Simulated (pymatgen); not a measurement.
# Powder pattern of CeCoGe₃

CeCoGe₃ is tetragonal, space group I4mm (No. 107). This is a computed pattern, not a measured one: kinematic neutron intensities for neutrons of 1 Å from 2° to 45°, with the atoms at rest, nuclear scattering alone. Lines under 0.5 % of the strongest are left out.

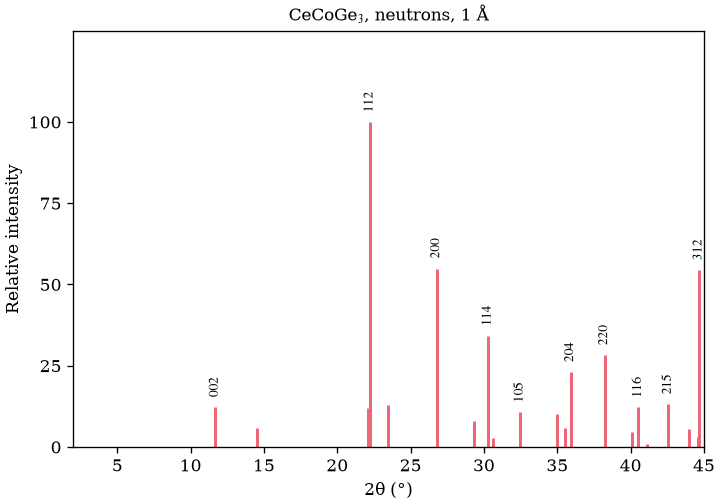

## Exercises

1. (200) stands at 26.77° and (004) at 23.48°. What are a and c of this tetragonal cell?
2. Which spacing of lattice planes gives the strongest line?
3. Where would the line at 44.66° stand with neutrons of 1.8 Å?

## Answers

1. (200) gives a = d√(h² + k²) = 2.160 × 2.000 = 4.32 Å; (004) gives c = 4d = 4 × 2.458 = 9.83 Å.
2. d = λ / (2 sin θ) = 1.0000 / (2 × sin 11.115°) = 2.594 Å; the planes are (112).
3. The spacing stays at 1.316 Å, so sin θ = 1.8 / (2 × 1.316) = 0.6839 and 2θ = 86.3°.

Cost of the run (pymatgen, neutron powder pattern, CeCoGe3): 4.4 s of wall time on 1 thread of AMD EPYC 7R43 (Zen 3), shared host.
